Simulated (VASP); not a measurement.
# Germanium: GW quasiparticle gap

How does the gap of Germanium change from the starting functional to GW? The cell has space group Fd-3m. The start is a cell from a database of measured crystal structures.

Program: VASP 6.6.1. Level of theory: r2SCAN; plane waves and PAW (Ge_d_GW), in the first sound run; inputs show where later runs differ. Results are calculated unless marked as measured.

Experimental background.

“Electronic and optical properties of SixGe1-x-ySny alloys lattice-matched to Ge” (2021, arxiv:2109.02782) reports for Ge, diamond, by photoreflectance (Ge reference, 300 K): band gap (direct gap E0 (Gamma7c-Gamma8v)) 0.807 eV [room temperature; average of 10 fitting runs of the PR spectrum].

### 1. The structure

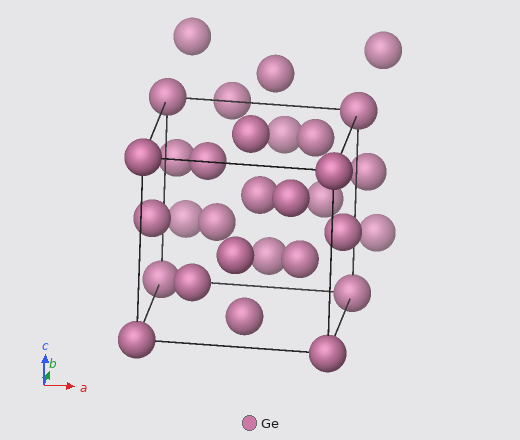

Start, viewed slightly off an axis; germanium pink. 1×2×1 cells are drawn. This picture shows the conventional cell, with its axes. Some periodic images of atoms are drawn too.

### 2. Ground state

The orbitals come from a self-consistent r2SCAN run with a tight EDIFF and a narrow smearing. KPOINTS_OPT adds the bands along a path, which shows whether the mesh holds the band edges.

INCAR reads:

```
SYSTEM = Ge
PREC = Accurate
ENCUT = 400
EDIFF = 1E-08
NELM = 100
ISMEAR = 0
SIGMA = 0.01
LREAL = .FALSE.
ALGO = Normal
METAGGA = R2SCAN
LASPH = .TRUE.
NBANDS = 20
LORBIT = 11
LWAVE = .TRUE.
LCHARG = .FALSE.
KPAR = 8
```

POSCAR reads:

```
Ge
1.0
    0.0000000000      2.8289100000      2.8289100000
    2.8289100000      0.0000000000      2.8289100000
    2.8289100000      2.8289100000      0.0000000000
Ge
2
Direct
    0.7500000000      0.7500000000      0.7500000000
    0.5000000000      0.5000000000      0.5000000000
```

KPOINTS reads:

```
Automatic mesh
0
Gamma
4 4 4
0 0 0
```

KPOINTS_OPT reads:

```
Line mode
12
Line-mode
Reciprocal
  0.00000000   0.00000000   0.00000000 GAMMA
  0.50000000   0.00000000   0.50000000 X

  0.50000000   0.00000000   0.50000000 X
  0.50000000   0.25000000   0.75000000 W

  0.50000000   0.25000000   0.75000000 W
  0.37500000   0.37500000   0.75000000 K

  0.37500000   0.37500000   0.75000000 K
  0.00000000   0.00000000   0.00000000 GAMMA

  0.00000000   0.00000000   0.00000000 GAMMA
  0.50000000   0.50000000   0.50000000 L

  0.50000000   0.50000000   0.50000000 L
  0.62500000   0.25000000   0.62500000 U

  0.62500000   0.25000000   0.62500000 U
  0.50000000   0.25000000   0.75000000 W

  0.50000000   0.25000000   0.75000000 W
  0.50000000   0.50000000   0.50000000 L

  0.50000000   0.50000000   0.50000000 L
  0.37500000   0.37500000   0.75000000 K

  0.62500000   0.25000000   0.62500000 U
  0.50000000   0.00000000   0.50000000 X
```

PAW data sets: Ge_d_GW (PBE family, release 64).

On the command line:

```bash
$ mpirun -np 8 vasp_std
```

What it wrote:

```text
[banner, memory and clock lines left out]
running    8 mpi-ranks, on    1 nodes
 distrk:  each k-point on    1 cores,    8 groups
 distr:  one band on    1 cores,    1 groups

 POSCAR found type information on POSCAR Ge
 POSCAR found :  1 types and       2 ions
|                                                                             |
|           W    W    AA    RRRRR   N    N  II  N    N   GGGG   !!!           |
|           W    W   A  A   R    R  NN   N  II  NN   N  G    G  !!!           |
|           W    W  A    A  R    R  N N  N  II  N N  N  G       !!!           |
|           W WW W  AAAAAA  RRRRR   N  N N  II  N  N N  G  GGG   !            |
|           WW  WW  A    A  R   R   N   NN  II  N   NN  G    G                |
|           W    W  A    A  R    R  N    N  II  N    N   GGGG   !!!           |
|                                                                             |
|     For optimal performance we recommend to set                             |
|       NCORE = 2 up to number-of-cores-per-socket                            |
|     NCORE specifies how many cores store one orbital (NPAR=cpu/NCORE).      |
|     This setting can greatly improve the performance of VASP for DFT.       |
|     The default, NCORE=1 might be grossly inefficient on modern             |
|     multi-core architectures or massively parallel machines. Do your        |
|     Unfortunately you need to use the default for GW and RPA                |
|     calculations (for HF NCORE is supported but not extensively tested      |
|     yet).                                                                   |
|                                                                             |

|                                                                             |
|               ----> ADVICE to this user running VASP <----                  |
|                                                                             |
|     You enforced a specific xc type in the INCAR file but a different       |
|     [... a line on the potential file left out ...]
|     I HOPE YOU KNOW WHAT YOU ARE DOING!                                     |
|                                                                             |

 LDA part: xc-table for (None), standard interpolation
 POSCAR, INCAR and KPOINTS ok, starting setup
 FFT: planning ... GRIDC
 FFT: planning ... GRID_SOFT
 FFT: planning ... GRID
 WAVECAR not read
 entering main loop
       N       E                     dE             d eps       ncg     rms          rms(c)
DAV:   1     0.209090330833E+03    0.20909E+03   -0.14265E+04   328   0.296E+03
DAV:   2     0.617496525739E+01   -0.20292E+03   -0.19872E+03   328   0.543E+02
DAV:   3    -0.284780061985E+02   -0.34653E+02   -0.34498E+02   364   0.175E+02
DAV:   4    -0.304537536908E+02   -0.19757E+01   -0.19749E+01   380   0.557E+01
DAV:   5    -0.305664147388E+02   -0.11266E+00   -0.11266E+00   432   0.135E+01    0.353E+00
DAV:   6    -0.275211086219E+02    0.30453E+01   -0.46304E-01   404   0.129E+01    0.204E+00
DAV:   7    -0.275084866647E+02    0.12622E-01   -0.17794E-01   420   0.740E+00    0.401E-01
DAV:   8    -0.275056768838E+02    0.28098E-02   -0.11320E-02   440   0.206E+00    0.145E-01
DAV:   9    -0.275059645917E+02   -0.28771E-03   -0.24838E-02   412   0.347E+00    0.105E-01
DAV:  10    -0.275049953761E+02    0.96922E-03   -0.32428E-03   432   0.123E+00    0.359E-02
DAV:  11    -0.275049264031E+02    0.68973E-04   -0.16975E-04   456   0.237E-01    0.209E-02
DAV:  12    -0.275049133947E+02    0.13008E-04   -0.89673E-06   464   0.551E-02    0.151E-02
DAV:  13    -0.275048924836E+02    0.20911E-04   -0.86680E-05   376   0.206E-01    0.177E-03
DAV:  14    -0.275048917358E+02    0.74778E-06   -0.18285E-06   360   0.164E-02    0.115E-03
DAV:  15    -0.275048918834E+02   -0.14759E-06   -0.39367E-08   404   0.258E-03    0.490E-04
DAV:  16    -0.275048919722E+02   -0.88827E-07   -0.10638E-07   396   0.714E-03    0.597E-04
DAV:  17    -0.275048918655E+02    0.10679E-06   -0.39315E-09   224   0.949E-04    0.115E-04
DAV:  18    -0.275048918885E+02   -0.23066E-07   -0.10406E-09   220   0.601E-04    0.520E-05
DAV:  19    -0.275048919200E+02   -0.31485E-07   -0.46671E-10   220   0.418E-04    0.238E-05
DAV:  20    -0.275048919168E+02    0.32396E-08   -0.40219E-10   220   0.474E-04
   1 F= -.27504892E+02 E0= -.27504892E+02  d E =-.228640E-42
 Start KPOINTS_OPT (optional k-point list driver)
k-point batch [1-8\120]
       N       E                     dE             ncg
DAV:   1    -0.181442608906E+04   -0.38677E+04      332
DAV:   2    -0.341917775934E+04   -0.16048E+04      320
DAV:   3    -0.371153713203E+04   -0.29236E+03      372
DAV:   4    -0.372831235086E+04   -0.16775E+02      384
DAV:   5    -0.372916867281E+04   -0.85632E+00      448
DAV:   6    -0.372918950761E+04   -0.20835E-01      400
DAV:   7    -0.372918984583E+04   -0.33822E-03      432
DAV:   8    -0.372918985679E+04   -0.10960E-04      392
DAV:   9    -0.372918985746E+04   -0.66840E-06      396
DAV:  10    -0.372918985749E+04   -0.29929E-07      248
DAV:  11    -0.372918985749E+04   -0.21232E-08      248
[...]
k-point batch [113-120\120]
       N       E                     dE             ncg
DAV:   1    -0.191508675152E+04   -0.92987E+04      324
DAV:   2    -0.354761728849E+04   -0.16325E+04      320
DAV:   3    -0.382362305805E+04   -0.27601E+03      380
DAV:   4    -0.383838299081E+04   -0.14760E+02      376
DAV:   5    -0.383915287708E+04   -0.76989E+00      416
DAV:   6    -0.383917760342E+04   -0.24726E-01      376
DAV:   7    -0.383917912966E+04   -0.15262E-02      456
DAV:   8    -0.383917918361E+04   -0.53954E-04      376
DAV:   9    -0.383917918713E+04   -0.35184E-05      368
DAV:  10    -0.383917918736E+04   -0.22650E-06      288
DAV:  11    -0.383917918738E+04   -0.17041E-07      284
DAV:  12    -0.383917918738E+04   -0.12642E-09      240
 writing wavefunctions
```

Elapsed: 24 s, on 8 MPI ranks of Intel Xeon 6975P-C (Granite Rapids), shared host; peak memory 1.3 GiB.

Lines that name or quote the potential files are left out of all logs, and their timing lines are given in words.

From OUTCAR (step 2):

```text
ion  position               nearest neighbor table
   1  0.750  0.750  0.750-   2 2.45   2 2.45   2 2.45   2 2.45
   2  0.500  0.500  0.500-   1 2.45   1 2.45   1 2.45   1 2.45

  LATTYP: Found a face centered cubic cell.
 ALAT       =     5.6578200000

 Subroutine GETGRP returns: Found 48 space group operations
 (whereof 24 operations were pure point group operations)

The static configuration has the point symmetry T_d .
 The point group associated with its full space group is O_h .

 Found      8 irreducible k-points:

   k-points           NKPTS =      8   k-points in BZ     NKDIM =      8   number of bands    NBANDS=     20

   dimension x,y,z NGX =    28 NGY =   28 NGZ =   28
   dimension x,y,z NGXF=    56 NGYF=   56 NGZF=   56

   ENCUT  =  400.0 eV  29.40 Ry    5.42 a.u.   6.52  6.52  6.52*2*pi/ulx,y,z

   NELECT =      28.0000    total number of electrons

 k-points in reciprocal lattice and weights: Automatic mesh
   0.00000000  0.00000000  0.00000000       0.016
   0.25000000  0.00000000  0.00000000       0.125
   0.50000000  0.00000000  0.00000000       0.062
   0.25000000  0.25000000  0.00000000       0.094
   0.50000000  0.25000000  0.00000000       0.375
  -0.25000000  0.25000000  0.00000000       0.188
   0.50000000  0.50000000  0.00000000       0.047
  -0.25000000  0.50000000  0.25000000       0.094

 average (electrostatic) potential at core
       1 -36.8525       2 -36.8525

 E-fermi :   2.8745

 k-point     1 :       0.0000    0.0000    0.0000
  band No.  band energies     occupation
    ...
     10     -22.4559      2.00000
     11     -10.5346      2.00000
     12       2.7795      2.00000
     13       2.7797      2.00000
     14       2.7797      2.00000
     15       3.2130      0.00000
     16       5.4851      0.00000
     17       5.4853      0.00000
     18       5.4853      0.00000
     19       9.8194      0.00000
    ...

 k-point     2 :       0.2500    0.0000    0.0000
  band No.  band energies     occupation
    ...
     10     -22.4380      2.00000
     11      -9.7548      2.00000
     12      -2.0611      2.00000
     13       1.8412      2.00000
     14       1.8414      2.00000
     15       3.7231      0.00000
     16       6.6379      0.00000
     17       6.6381      0.00000
     18       8.8758      0.00000
     19      11.3778      0.00000
    ...

 k-point     3 :       0.5000    0.0000    0.0000
  band No.  band energies     occupation
    ...
     10     -22.4321      2.00000
     11      -8.3373      2.00000
     12      -5.1019      2.00000
     13       1.2832      2.00000
     14       1.2834      2.00000
     15       3.2337      0.00000
     16       6.7762      0.00000
     17       6.7764      0.00000
     18      10.4044      0.00000
     19      13.9728      0.00000
    ...

  Total        0.0905057      0.0905057      0.0905057     -0.0000000      0.0000000      0.0000000
  in kB        3.2025739      3.2025739      3.2025739     -0.0000000      0.0000000      0.0000000
  external PRESSURE =       3.2025739 kB  Pullay stress =       0.0000000 kB

  energy-cutoff  :      400.00
  volume of cell :       45.28
      direct lattice vectors                 reciprocal lattice vectors
     0.000000000  2.828910000  2.828910000    -0.176746521  0.176746521  0.176746521
     2.828910000  0.000000000  2.828910000     0.176746521 -0.176746521  0.176746521
     2.828910000  2.828910000  0.000000000     0.176746521  0.176746521 -0.176746521

 POSITION                                       TOTAL-FORCE (eV/Angst)
 -----------------------------------------------------------------------------------
      4.24336      4.24336      4.24336         0.000000      0.000000      0.000000
      2.82891      2.82891      2.82891        -0.000000     -0.000000     -0.000000
 -----------------------------------------------------------------------------------
    total drift:                                0.000000      0.000000      0.000000

  FREE ENERGIE OF THE ION-ELECTRON SYSTEM (eV)
  ---------------------------------------------------
  free  energy   TOTEN  =       -27.5048919168 eV

  energy  without entropy=      -27.5048919168  energy(sigma->0) =      -27.50489192

 total charge
# of ion       s       p       d       tot
------------------------------------------
    1        1.042   1.265   9.972  12.280
    2        1.042   1.265   9.972  12.280
--------------------------------------------------
tot          2.084   2.530  19.945  24.559

[... 3 further parts left out ...]
```

The PAW data sets were made with PBE, which is usual practice but a small mismatch for other functionals.

This step gave:

```
free energy (TOTEN)               : -27.50 eV
Fermi energy                      : 2.874 eV
pressure                          : 0.3203 GPa
least gap on mesh and path        : 0.4333 eV
least direct gap on mesh and path : 0.4333 eV
```

The highest empty bands on the path are converged less tightly, to about 0.1 eV. Electronic bands along the path, in eV, zero at the valence-band top; v1 is the highest filled band, c1 the lowest empty one:

| point | v3 | v2 | v1 | c1 | c2 | c3 | c4 |
| --- | --- | --- | --- | --- | --- | --- | --- |
| Γ | 0.00 | 0.00 | 0.00 | 0.43 | 2.71 | 2.71 | 2.71 |
| X | -9.22 | -3.25 | -3.25 | 0.97 | 0.97 | 10.10 | 10.10 |
| W | -9.12 | -4.08 | -4.08 | 4.69 | 4.69 | 5.06 | 5.06 |
| K | -8.60 | -4.52 | -2.78 | 1.39 | 4.42 | 7.71 | 7.82 |
| Γ | 0.00 | 0.00 | 0.00 | 0.43 | 2.71 | 2.71 | 2.71 |
| L | -7.88 | -1.50 | -1.50 | 0.45 | 4.00 | 4.00 | 7.62 |
| U | -8.60 | -4.52 | -2.78 | 1.39 | 4.42 | 7.71 | 7.82 |
| W | -9.12 | -4.08 | -4.08 | 4.69 | 4.69 | 5.06 | 5.06 |
| L | -7.88 | -1.50 | -1.50 | 0.45 | 4.00 | 4.00 | 7.62 |
| K | -8.60 | -4.52 | -2.78 | 1.39 | 4.42 | 7.71 | 7.82 |
| jump to U | -8.60 | -4.52 | -2.78 | 1.39 | 4.42 | 7.71 | 7.82 |
| X | -9.22 | -3.25 | -3.25 | 0.97 | 0.97 | 10.10 | 10.10 |

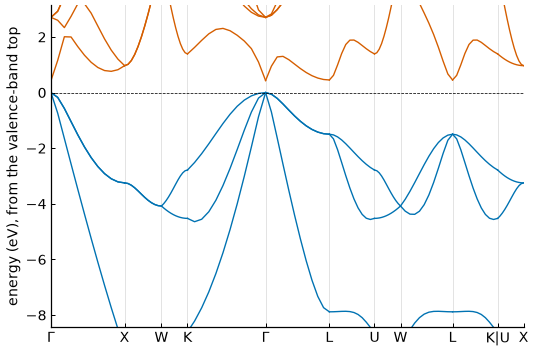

Electronic bands along the path; lines of filled and empty bands in two colours.

The cell has a gap of 0.433 eV on mesh and path. Spin-orbit coupling is left out, which can shift or reorder these edges.

### 3. Empty bands

ALGO = Exact makes the empty bands from the converged ground state in one step. LOPTICS writes the k-derivatives of the orbitals (WAVEDER), which give the long-wavelength limit of the screening.

INCAR reads:

```
SYSTEM = Ge
PREC = Accurate
ENCUT = 400
ISMEAR = 0
SIGMA = 0.01
LREAL = .FALSE.
METAGGA = R2SCAN
LASPH = .TRUE.
NBANDS = 48
ALGO = Exact
NELM = 1
LWAVE = .TRUE.
LCHARG = .FALSE.
LOPTICS = .TRUE.
NEDOS = 1000
CSHIFT = 0.1
```

POSCAR is that of step 2.

KPOINTS is that of step 2.

On the command line:

```bash
$ mpirun -np 8 vasp_std
```

What it wrote:

```text
[banner, memory and clock lines left out]
running    8 mpi-ranks, on    1 nodes
 distrk:  each k-point on    8 cores,    1 groups
 distr:  one band on    1 cores,    8 groups

 POSCAR found type information on POSCAR Ge
 POSCAR found :  1 types and       2 ions
 [... a notice as in an earlier step ...]

 [... a notice as in an earlier step ...]

 LDA part: xc-table for (None), standard interpolation
 found WAVECAR, reading the header
  number of bands has changed, file:    20 present:    48
  trying to continue reading WAVECAR, but it might fail
 POSCAR, INCAR and KPOINTS ok, starting setup
 FFT: planning ... GRIDC
 FFT: planning ... GRID_SOFT
 FFT: planning ... GRID
 reading WAVECAR
 random initialization beyond band           20
 the WAVECAR file was read successfully
 initial charge from wavefunction
 entering main loop
       N       E                     dE             d eps       ncg     rms          rms(c)
DIA:   1    -0.275048919212E+02   -0.27505E+02    0.00000E+00     0   0.000E+00
   1 F= -.27504892E+02 E0= -.27504892E+02  d E =-.143041E-36
 writing wavefunctions
 optical routines
 imaginary and real dielectric function
 direction            1
 direction            2
 direction            3
```

Wall time 4.2 s (8 MPI ranks); peak memory 1 GiB; 26 s of CPU time.

From OUTCAR (step 3):

```text
 Found      8 irreducible k-points:

   k-points           NKPTS =      8   k-points in BZ     NKDIM =      8   number of bands    NBANDS=     48

   NELECT =      28.0000    total number of electrons

 E-fermi :   2.8672

 k-point     1 :       0.0000    0.0000    0.0000
  band No.  band energies     occupation
    ...
     10     -22.4559      2.00000
     11     -10.5346      2.00000
     12       2.7795      2.00000
     13       2.7797      2.00000
     14       2.7798      2.00000
     15       3.2130      0.00000
     16       5.4851      0.00000
     17       5.4853      0.00000
     18       5.4853      0.00000
     19       9.8194      0.00000
    ...

  Total        0.0899969      0.0899969      0.0899969     -0.0000000      0.0000000     -0.0000000
  in kB        3.1845705      3.1845705      3.1845705     -0.0000000      0.0000000     -0.0000000
  external PRESSURE =       3.1845705 kB  Pullay stress =       0.0000000 kB

 POSITION                                       TOTAL-FORCE (eV/Angst)
 -----------------------------------------------------------------------------------
      4.24336      4.24336      4.24336        -0.000000     -0.000000      0.000000
      2.82891      2.82891      2.82891         0.000000      0.000000     -0.000000
 -----------------------------------------------------------------------------------
    total drift:                                0.000000      0.000000      0.000000

  FREE ENERGIE OF THE ION-ELECTRON SYSTEM (eV)
  ---------------------------------------------------
  free  energy   TOTEN  =       -27.5048919212 eV

  energy  without entropy=      -27.5048919212  energy(sigma->0) =      -27.50489192

 plasma frequency squared (from intraband transitions) (eV^2)
  --------------------------------------------------------------------------------------
       0.000       0.000       0.000
       0.000       0.000       0.000
       0.000       0.000       0.000

[... 14 parts as in an earlier step ...]
```

WAVECAR now holds 48 bands for 28 electrons. Its independent-particle dielectric tensor has xx, yy, zz = 284.0, 284.0, 284.0 on this mesh, which isn't tested for convergence in mesh or bands and lacks local fields. A value this large is set by the few k points at the smallest gap, and it enters the screening of any GW step.

[end of part 1 of 4]

[Lines on the potential files, build, host, timing and source positions are cut from VASP's logs without a mark.]

[Logs are printed without paths, hosts, clocks, repeated set-up lines and the standing remarks that a program may print on its own settings, such as how far it seeks lower states.]

[Hosts, paths, dates, database ids (printed as entryN), source tags and the programs' standing remarks are cut or masked in the printed files.]

[Pressures printed for these runs are not shown converged in the cutoff: they can be off by several GPa and have the wrong sign.]

[In band tables of VASP the shares of atoms and orbitals are scaled to a sum of 1 inside the atoms' spheres.]
